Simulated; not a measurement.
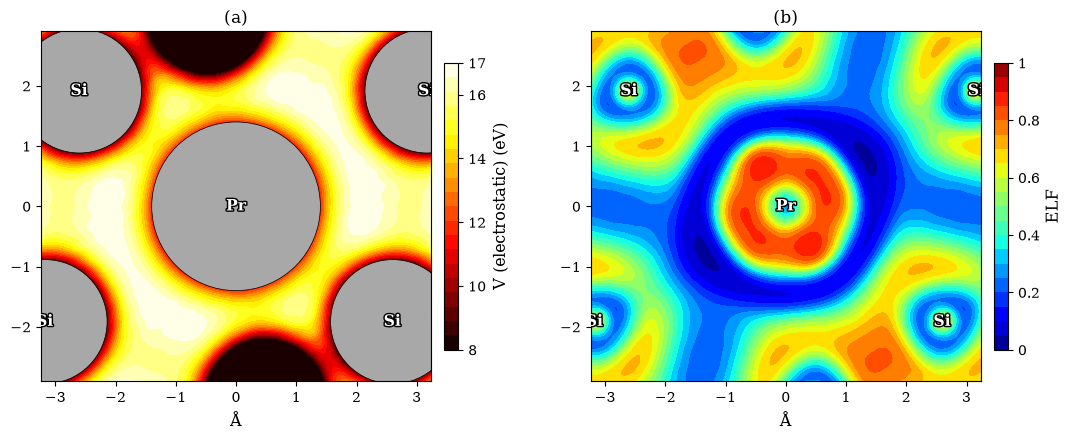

*PrSi2Pd2. (a) electrostatic potential (local pseudopotential plus Hartree) felt by an electron; (b) electron localisation function on the (001) plane of the calculation cell. Grey discs cover the atomic cores in the potential map.*

Space group I4/mmm; computed pressure about 2 GPa in this cell; the SCF solution may not be the lowest one; no Hubbard U on the f states.

The calculation used Kohn-Sham DFT of a periodic cell, r2SCAN, spin-orbit coupling, built-in PAW.

What does the map show?

- The plane passes through Pr and Si nuclei.
- Pr–Si (3.23 Å): the ELF peaks at about 0.65 in the valence shell of Si, 1.0 Å from its nucleus, and drops to about 0.10 between the two atoms.
- Pr–Si (3.70 Å): the ELF peaks at about 0.50 in the valence shell of Si, 1.0 Å from its nucleus, and drops to about 0.05 between the two atoms (no shared electron pair shows on this line).
- The features right at Pr lie inside the PAW spheres, where the map follows smoothed inner orbitals and isn't to be read closely.
- Outside the cores the potential energy rises away from the atoms and is highest about 1.8 Å from the nearest atoms; its zero is arbitrary.

Run time: the r2SCAN band structure with spin-orbit coupling behind this (5 atoms in its input) took 5.7 min of wall time on 2 threads of AMD EPYC 9R45 (Zen 5), with a peak memory of 2.1 GiB. The command was `dft run input.yaml --threads 2 --pin off --max-ram 5632MiB --backend cpu --events-out ev --progress --plain --runs-dir out`. The host was shared, and the program was a development build.
